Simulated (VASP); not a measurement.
# MgTe: electron bands

MgTe in the hexagonal space group P6₃mc, with a = 4.520 Å and c = 7.330 Å. These bands were taken from an LDA calculation by VASP (a plane-wave cutoff of 350 eV and 9 × 9 × 4 k-points). Dots are the computed points. Zero is the top of the valence band.

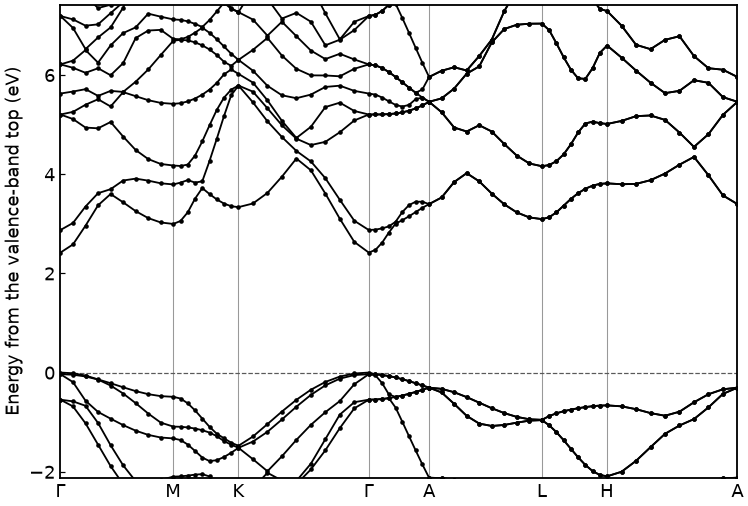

Both band edges lie at Γ on this path. The gap is 2.42 eV and direct on this path, to within 0.01 eV. LDA as a rule gives too small a gap, so the measured one is probably larger. The run leaves out spin–orbit coupling, which for Te splits and shifts bands noticeably.

The run (VASP, SCF and bands, LDA, MgTe, 4 atoms, k-mesh 9×9×4, cutoff 350 eV) took 13 s on 8 MPI ranks of Intel Xeon Platinum 8488C (Sapphire Rapids), shared host.
